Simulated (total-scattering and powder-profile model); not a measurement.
# When intensities mislead: texture in Al₃FeSi₂

Al₃FeSi₂ in the tetragonal space group I4cm; a = 6.042 Å and c = 9.555 Å (computed by DFT). The lines were simulated for Co Kα₁ and Kα₂ radiation, once for crystallites that point in all directions alike and once for a sample with a preferred orientation. Lines that stand closer than their width are drawn as one, and each pattern is scaled to its own strongest.

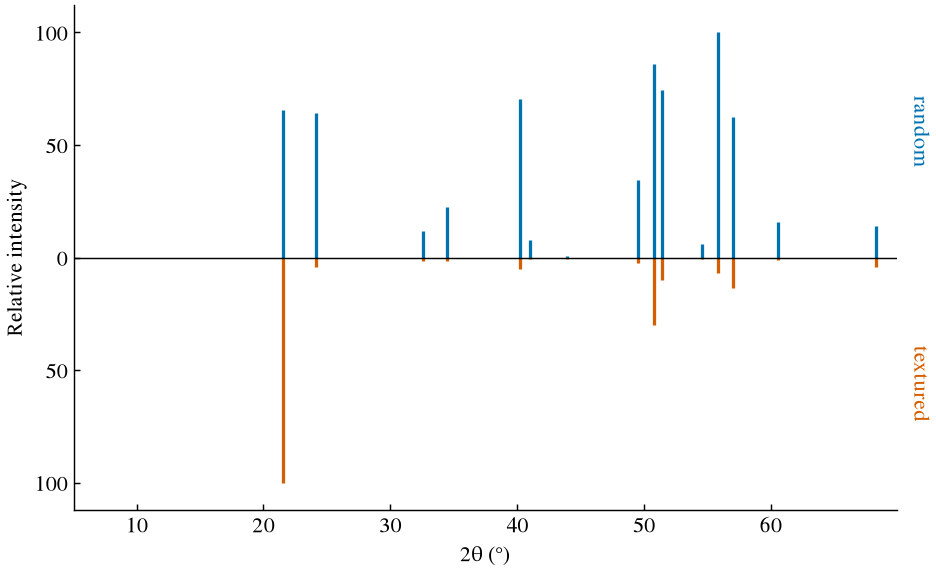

(310) at 55.8° changes most, from 100 % to 7 % of the strongest peak. The texture follows the March–Dollase function with parameter 0.5, under 1: crystallites lie mostly with (001) planes parallel to the sample's surface, as plates do, and reflections of planes near to them gain. All lines stay in place. Only the intensities mislead, for instance when they are used to find atomic positions or phase fractions. Whether Al₃FeSi₂ takes this structure at room conditions isn't tested here.
